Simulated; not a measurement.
Single-point calculation, with input and output: Pt$_{2}$Te$_{3}$ (part 1 of 2)

- system: Pt$_{2}$Te$_{3}$ (R-3m, 60 atoms in the cell)
- method: DFT PBE, scalar-relativistic, plane waves, PAW, no spin polarisation

The structure derives from an entry of the Crystallography Open Database.

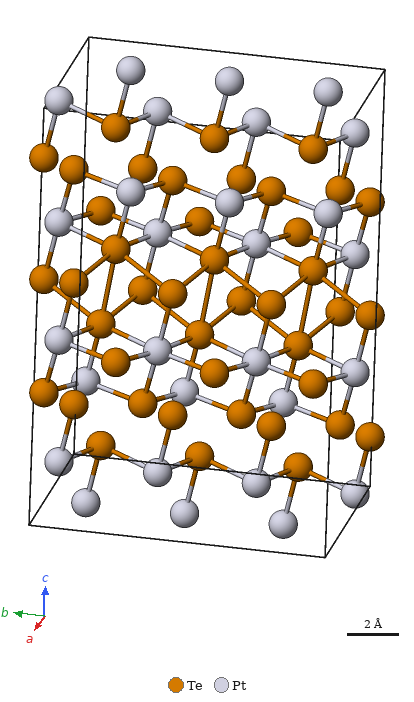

Fig. 1: The structure as given in the input (ball-and-stick view of the cell of the calculation, seen at an oblique angle). An atom can appear more than once, as a periodic image.

Key numbers:

- outcome: converged
- space group (tolerance 0.01 Å): R-3m (166)
- electrons treated: 1008
- free energy: −551849.0301 eV
- Fermi energy: 14.216 eV
- gap on the k-point mesh: 0.05 eV
- largest force (length of the vector): 1.292 eV/Å
- hardware: 8 threads of Intel Xeon @ 2.50GHz (Skylake/Cascade Lake), 32 GiB of memory available, shared host
- wall time: 19 s (CPU time 2.3 min)
- peak memory: 6.6 GiB

Remarks:

The program warns: the structure was made exactly symmetric. So coarse a mesh can miss the band edges, so the true gap of this method can be much smaller, or zero. Spin–orbit coupling is left out, which matters for Pt. The k-point mesh is coarse for a cell of this size, so the results may not be converged.

Input:
```yaml
crystal:
  lattice:
    - [0.0, -6.933399, -1.0e-06]
    - [-12.009, 0.0, 0.0]
    - [0.0, 2.311133, -16.963333]
  atoms:
    - { symbol: Te, position: [0.855, 0.666667, 0.565] }
    - { symbol: Te, position: [0.355, 0.833333, 0.565] }
    - { symbol: Te, position: [0.855, 0.333333, 0.565] }
    - { symbol: Te, position: [0.355, 0.5, 0.565] }
    - { symbol: Te, position: [0.855, 0.0, 0.565] }
    - { symbol: Te, position: [0.355, 0.166667, 0.565] }
    - { symbol: Te, position: [0.145, 0.666667, 0.435] }
    - { symbol: Te, position: [0.645, 0.833333, 0.435] }
    - { symbol: Te, position: [0.145, 0.333333, 0.435] }
    - { symbol: Te, position: [0.645, 0.5, 0.435] }
    - { symbol: Te, position: [0.145, 0.0, 0.435] }
    - { symbol: Te, position: [0.645, 0.166667, 0.435] }
    - { symbol: Te, position: [0.958, 0.666667, 0.874] }
    - { symbol: Te, position: [0.458, 0.833333, 0.874] }
    - { symbol: Te, position: [0.958, 0.333333, 0.874] }
    - { symbol: Te, position: [0.458, 0.5, 0.874] }
    - { symbol: Te, position: [0.958, 0.0, 0.874] }
    - { symbol: Te, position: [0.458, 0.166667, 0.874] }
    - { symbol: Te, position: [0.042, 0.666667, 0.126] }
    - { symbol: Te, position: [0.542, 0.833333, 0.126] }
    - { symbol: Te, position: [0.042, 0.333333, 0.126] }
    - { symbol: Te, position: [0.542, 0.5, 0.126] }
    - { symbol: Te, position: [0.042, 0.0, 0.126] }
    - { symbol: Te, position: [0.542, 0.166667, 0.126] }
    - { symbol: Te, position: [0.759, 0.666667, 0.277] }
    - { symbol: Te, position: [0.259, 0.833333, 0.277] }
    - { symbol: Te, position: [0.759, 0.333333, 0.277] }
    - { symbol: Te, position: [0.259, 0.5, 0.277] }
    - { symbol: Te, position: [0.759, 0.0, 0.277] }
    - { symbol: Te, position: [0.259, 0.166667, 0.277] }
    - { symbol: Te, position: [0.241, 0.666667, 0.723] }
    - { symbol: Te, position: [0.741, 0.833333, 0.723] }
    - { symbol: Te, position: [0.241, 0.333333, 0.723] }
    - { symbol: Te, position: [0.741, 0.5, 0.723] }
    - { symbol: Te, position: [0.241, 0.0, 0.723] }
    - { symbol: Te, position: [0.741, 0.166667, 0.723] }
    - { symbol: Pt, position: [0.653, 0.666667, 0.959] }
    - { symbol: Pt, position: [0.153, 0.833333, 0.959] }
    - { symbol: Pt, position: [0.653, 0.333333, 0.959] }
    - { symbol: Pt, position: [0.153, 0.5, 0.959] }
    - { symbol: Pt, position: [0.653, 0.0, 0.959] }
    - { symbol: Pt, position: [0.153, 0.166667, 0.959] }
    - { symbol: Pt, position: [0.347, 0.666667, 0.041] }
    - { symbol: Pt, position: [0.847, 0.833333, 0.041] }
    - { symbol: Pt, position: [0.347, 0.333333, 0.041] }
    - { symbol: Pt, position: [0.847, 0.5, 0.041] }
    - { symbol: Pt, position: [0.347, 0.0, 0.041] }
    - { symbol: Pt, position: [0.847, 0.166667, 0.041] }
    - { symbol: Pt, position: [0.55, 0.666667, 0.65] }
    - { symbol: Pt, position: [0.05, 0.833333, 0.65] }
    - { symbol: Pt, position: [0.55, 0.333333, 0.65] }
    - { symbol: Pt, position: [0.05, 0.5, 0.65] }
    - { symbol: Pt, position: [0.55, 0.0, 0.65] }
    - { symbol: Pt, position: [0.05, 0.166667, 0.65] }
    - { symbol: Pt, position: [0.45, 0.666667, 0.35] }
    - { symbol: Pt, position: [0.95, 0.833333, 0.35] }
    - { symbol: Pt, position: [0.45, 0.333333, 0.35] }
    - { symbol: Pt, position: [0.95, 0.5, 0.35] }
    - { symbol: Pt, position: [0.45, 0.0, 0.35] }
    - { symbol: Pt, position: [0.95, 0.166667, 0.35] }
basis:
  ecutwfc: 420
  fft_grid_basis: typed
kpoints:
  mp_grid: { grid: [2, 1, 1] }
hamiltonian:
  xc: pbe
  pseudopotentials: { kind: paw }
scf:
  occupations: { method: gaussian, width: 0.05 }
output:
  forces: true
  stress: false
  eigenvalues: true
  bader: false
  write_density: true
  volumetric_format: npy
```

Launch command:
```bash
dft run input.yaml --threads 8 --pin off --max-ram 16384MiB --backend cpu --events-out ev --progress --plain --runs-dir out
```

What the program printed:
```
Warning: the atoms were moved onto the symmetric positions of the space group found under crystal.symmetry.tolerance 1.0e-5 (fractional; no operation is sought that the atoms, as they stand in a round, miss by more than twice it, and no atom is moved by as much as it), and the run uses the moved positions. Before a round's move an operation carried an atom to 8.01e-6 Å from where it should land, the largest such distance. Atom 0 (counting from 0) moved farthest, by 4.00e-6 Å; the longest move in fractions of the cell, of whichever atom, is 0.03 of the tolerance, in 1 round. To run the atoms as typed, lower crystal.symmetry.tolerance until the operations that they miss are no longer found, or set crystal.symmetry.detect: false (a key that needs symmetry detection or time reversal refuses this as the deck is read). The positions used, in the order of the run's atom list: position: [0.855, 0.6666666666666666, 0.565]; position: [0.355, 0.8333333333333334, 0.565]; position: [0.855, 0.3333333333333333, 0.565]; position: [0.355, 0.5, 0.565]; position: [0.855, 0.0, 0.565]; position: [0.355, 0.16666666666666666, 0.565]; position: [0.145, 0.6666666666666666, 0.435]; position: [0.645, 0.8333333333333334, 0.435]; position: [0.145, 0.3333333333333333, 0.435]; position: [0.645, 0.5, 0.435]; position: [0.145, 0.0, 0.435]; position: [0.645, 0.16666666666666666, 0.435]; position: [0.958, 0.6666666666666666, 0.874]; position: [0.458, 0.8333333333333334, 0.874]; position: [0.958, 0.3333333333333333, 0.874]; position: [0.458, 0.5, 0.874]; position: [0.958, 0.0, 0.874]; position: [0.458, 0.16666666666666666, 0.874]; position: [0.042, 0.6666666666666666, 0.126]; position: [0.542, 0.8333333333333334, 0.126]; position: [0.042, 0.3333333333333333, 0.126]; position: [0.542, 0.5, 0.126]; position: [0.042, 0.0, 0.126]; position: [0.542, 0.16666666666666666, 0.126]; position: [0.759, 0.6666666666666666, 0.277]; position: [0.259, 0.8333333333333334, 0.277]; position: [0.759, 0.3333333333333333, 0.277]; position: [0.259, 0.5, 0.277]; position: [0.759, 0.0, 0.277]; position: [0.259, 0.16666666666666666, 0.277]; position: [0.241, 0.6666666666666666, 0.723]; position: [0.741, 0.8333333333333334, 0.723]; position: [0.241, 0.3333333333333333, 0.723]; position: [0.741, 0.5, 0.723]; position: [0.241, 0.0, 0.723]; position: [0.741, 0.16666666666666666, 0.723]; position: [0.653, 0.6666666666666666, 0.959]; position: [0.153, 0.8333333333333334, 0.959]; position: [0.653, 0.3333333333333333, 0.959]; position: [0.153, 0.5, 0.959]; position: [0.653, 0.0, 0.959]; position: [0.153, 0.16666666666666666, 0.959]; position: [0.347, 0.6666666666666666, 0.041]; position: [0.847, 0.8333333333333334, 0.041]; position: [0.347, 0.3333333333333333, 0.041]; position: [0.847, 0.5, 0.041]; position: [0.347, 0.0, 0.041]; position: [0.847, 0.16666666666666666, 0.041]; position: [0.55, 0.6666666666666666, 0.65]; position: [0.05, 0.8333333333333334, 0.65]; position: [0.55, 0.3333333333333333, 0.65]; position: [0.05, 0.5, 0.65]; position: [0.55, 0.0, 0.65]; position: [0.05, 0.16666666666666666, 0.65]; position: [0.45, 0.6666666666666666, 0.35]; position: [0.95, 0.8333333333333334, 0.35]; position: [0.45, 0.3333333333333333, 0.35]; position: [0.95, 0.5, 0.35]; position: [0.45, 0.0, 0.35]; position: [0.95, 0.16666666666666666, 0.35];
Engine: dft, x86_64-unknown-linux-gnu
Pseudopotentials: kind: paw
Pseudopotential: Te, paw, valence charge 16, recommended cutoff 420 eV (normal), Te.paw
Pseudopotential: Pt, paw, valence charge 18, recommended cutoff 420 eV (normal), Pt.paw
Functional definition: PBE
  parameter kappa = 0.804
  parameter beta = 0.06672455060314922
  exchange = pbe_x(kappa = kappa, mu = beta*pi^2/3)
  correlation = pbe_c(beta = beta)
Crystal: 60 atoms, lattice volume = 1412.421 Å³
Basis set: ecut = 420 eV, 27615 PW (Γ), exchange–correlation on 96×162×240 points (8 copies of the dense FFT grid, shifted against one another)
Bands: 605, of which v1, the nominal top of the filled ones, is band 504 counted from 1 (503 counted from 0)
Symmetry: 24 space group operations
Space group: R-3m (ITA 166), of the structure as read, at distance tolerance 1.1e-4 Å
k-points: 2
Non-local potential: Te, projectors of the file, l = 0: 2, l = 1: 2, l = 2: 2, l = 3: 2
Non-local potential: Pt, projectors of the file, l = 0: 3, l = 1: 2, l = 2: 2, l = 3: 1
PAW form: soft (Blöchl's): semilocal exchange-correlation on the pseudo side does not see the compensation charge
PAW one-centre angular grid: Te, 590 points (default); XC on 64 Gauss nodes
PAW one-centre angular grid: Pt, 590 points (default); XC on 64 Gauss nodes
Initial density: superposition of atomic densities (neutral atoms: chi_scale 0, normalization atom), corrected by the library's trained network
Initial wavefunctions: pseudopotential atomic-orbital guess
Functional: x = pbe(κ = 0.804, μ = 0.2195149727645171), c = pbe(β = 0.06672455060314922)
SCF iter   1: F=—  HF=-551849.078883 eV  |F-HF|=—  |Δ(HF+E_count)|=         —  Δρ=4.11e-3  dr2=7.07e-1  ethr=1.77e-3  ⟨swp⟩=6.0  Hψ=4477  notcnv=0  defer=31
preconditioner: auto → LDOS  [metal: Δε(μ)=0.034 eV  Ē_g=8.693 eV  σ=0.050 eV  W_gap=0.36  n_scr=406 (ndim 8)  ℏωp=21.1 eV  f_vac=0.012  D(μ)=62.35/eV (n_scr^D=542)  β→1.0]
SCF iter   2: F=—  HF=-551849.056391 eV  |F-HF|=—  |Δ(HF+E_count)|=   2.25e-2  Δρ=2.43e-3  dr2=2.18e-1  ethr=7.02e-5  ⟨swp⟩=2.0  Hψ=1844  notcnv=0  defer=178
SCF iter   3: F=—  HF=-551849.039859 eV  |F-HF|=—  |Δ(HF+E_count)|=   1.65e-2  Δρ=1.20e-3  dr2=9.07e-2  ethr=2.16e-5  ⟨swp⟩=2.0  Hψ=1872  notcnv=0  defer=136
automatic band count: iteration 3 solves 584 bands in place of 605: the levels show a gap, and the empty bands left out lie too high to hold charge; the band table lists the bands solved (type scf.n_extra_bands for more)
SCF iter   4: F=—  HF=-551849.030121 eV  |F-HF|=—  |Δ(HF+E_count)|=   9.74e-3  Δρ=3.76e-4  dr2=1.68e-2  ethr=8.99e-6  ⟨swp⟩=2.0  Hψ=1838  notcnv=0  defer=136
SCF iter   5: F=—  HF=-551849.029165 eV  |F-HF|=—  |Δ(HF+E_count)|=   9.56e-4  Δρ=1.50e-4  dr2=8.95e-4  ethr=1.66e-6  ⟨swp⟩=2.0  Hψ=1062  notcnv=0  defer=136
SCF iter   6: F=—  HF=-551849.028962 eV  |F-HF|=—  |Δ(HF+E_count)|=   2.03e-4  Δρ=5.73e-5  dr2=1.09e-4  ethr=8.88e-8  ⟨swp⟩=2.5  Hψ=1629  notcnv=0  defer=136
SCF iter   7: F=—  HF=-551849.028940 eV  |F-HF|=—  |Δ(HF+E_count)|=   2.23e-5  Δρ=2.77e-5  dr2=3.33e-5  ethr=1.08e-8  ⟨swp⟩=2.0  Hψ=1427  notcnv=0  defer=136
SCF iter   8: F=—  HF=-551849.030120 eV  |F-HF|=—  |Δ(HF+E_count)|=   1.18e-3  Δρ=1.53e-5  dr2=1.04e-5  ethr=3.31e-9  ⟨swp⟩=2.0  Hψ=1400  notcnv=0  defer=136
SCF iter   9: F=—  HF=-551849.030118 eV  |F-HF|=—  |Δ(HF+E_count)|=   1.23e-6  Δρ=6.92e-6  dr2=2.26e-6  ethr=1.04e-9  ⟨swp⟩=2.0  Hψ=1327  notcnv=0  defer=136
SCF iter  10: F=—  HF=-551849.030118 eV  |F-HF|=—  |Δ(HF+E_count)|=   1.49e-7  Δρ=2.97e-6  dr2=1.95e-7  ethr=2.25e-10  ⟨swp⟩=2.0  Hψ=1404  notcnv=0  defer=136
SCF iter  11: F=-551849.030118 eV  HF=-551849.030118 eV  |F-HF|=8.38e-9  |Δ(HF+E_count)|=   1.51e-9  Δρ=8.08e-7  dr2=1.57e-8  ethr=9.92e-12  ⟨swp⟩=10.0  Hψ=4890  notcnv=0
SCF 1 converged in 11 iterations: F = -551849.030118 eV  dr2 = 1.57e-8
  greatest PAW one-centre occupation: 1.000 electrons in one spin orbital (limit 2), on the Pt atom at site 59 (counted from 0), in its partial waves of l = 0
```

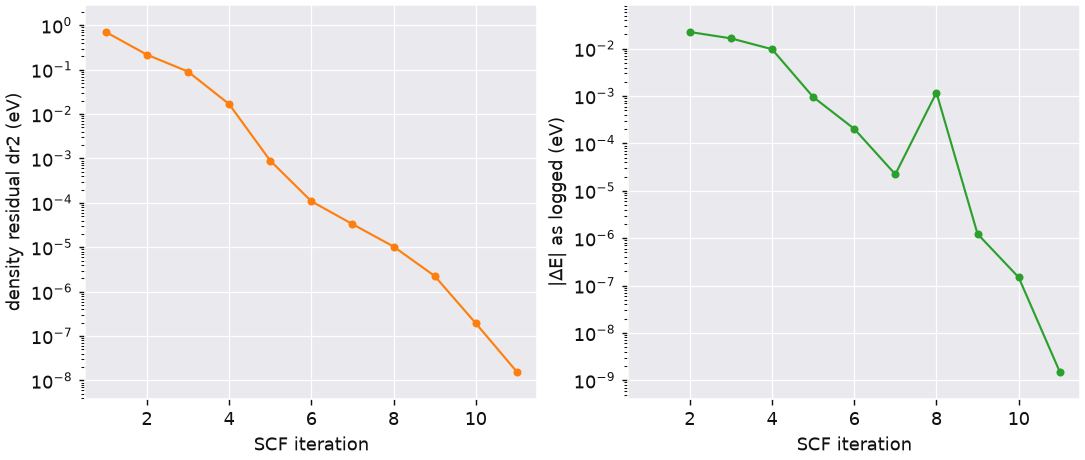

Fig. 2: Convergence of the self-consistent field: density residual dr2 and size of the energy change against the SCF iteration. The residual falls at every step.

```
SCF converged after 11 iterations
Free energy (F): -551849.030118 eV
Harris-Foulkes:  -551849.030118 eV  (|F-HF|=8.38e-9)
Internal energy: -551848.945537 eV  (E = F + TS)
E sigma→0 (E₀):  -551848.987827 eV
Entropy (-TS):   -0.084582 eV (-1.410 meV/atom)
Fermi energy:    14.215541 eV
--- Per-component energies (eV) ---
  E_band       = -13762.406076
  E_kinetic    = 21861.569756
  E_local      = -93180.214368  (includes V_loc(G=0)·N_el)
  E_nonlocal   = -6383.646094
  E_hartree    = 47812.291623
  E_xc         = -10785.669344
  E_vxc        = -11056.313712  (∫ρ·V_xc dr)
  E_paw        = -394754.473101  (= ΣΔE_a)
  E_vpaw       = -20628.386118  (= ΣTr[D̂ρ^β])
  E_aug_tail   = -0.001258  (compensation charges beyond the density's cutoff)
  E_ewald      = -116418.802752
  E_smearing   = -0.084582  (= −TS)
  E_closure    = 0.000000  (closes the sum)
  Σ components = -551849.030118   (vs F -551849.030118, Δ=0.00e0)
```
